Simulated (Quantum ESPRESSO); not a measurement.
# AgBr: infrared lines

AgBr (space group Fm3̄m, No. 225), a = 5.584 Å. Zone-centre modes computed with LDA in Quantum ESPRESSO, at the computed lattice constants. Each line is drawn with a width of 4 cm⁻¹, chosen for the plot; the lines are those of transverse modes, and the longitudinal ones of polar modes lie higher.

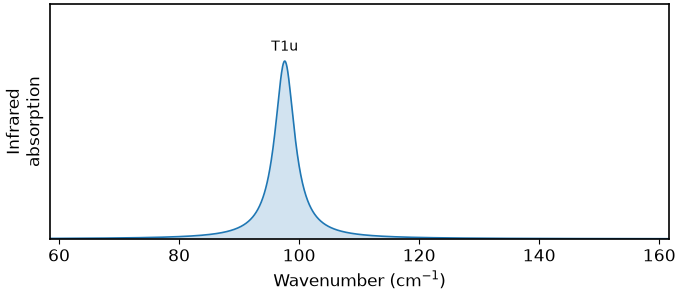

With two atoms in the primitive cell there are 3 optical modes. The two transverse ones lie at 97.6 cm⁻¹; the longitudinal one is lifted by its electric field.

Measured cost of this study's runs, whether or not they are used above (LDA, AgBr, 2 atoms, k-mesh 12×12×12, cutoff 40 Ry), on shared hosts:

| program | run | q-mesh | hardware | wall time |
| --- | --- | --- | --- | --- |
| Quantum ESPRESSO's pw.x | SCF | – | 4 MPI ranks of Intel Xeon 6975P-C (Granite Rapids) | 4.3 s |
| Quantum ESPRESSO's ph.x | phonons by linear response | 4×4×4 | 4 MPI ranks of Intel Xeon 6975P-C (Granite Rapids) | 22 min |
| Quantum ESPRESSO's dynmat.x | zone-centre modes, IR and Raman | – | 1 thread of Intel Xeon 6975P-C (Granite Rapids) | 0.61 s |

Each time is that of one step. Some steps read the files of earlier runs, which need not all be listed here.

[This study's Quantum ESPRESSO runs used version 7.5.]
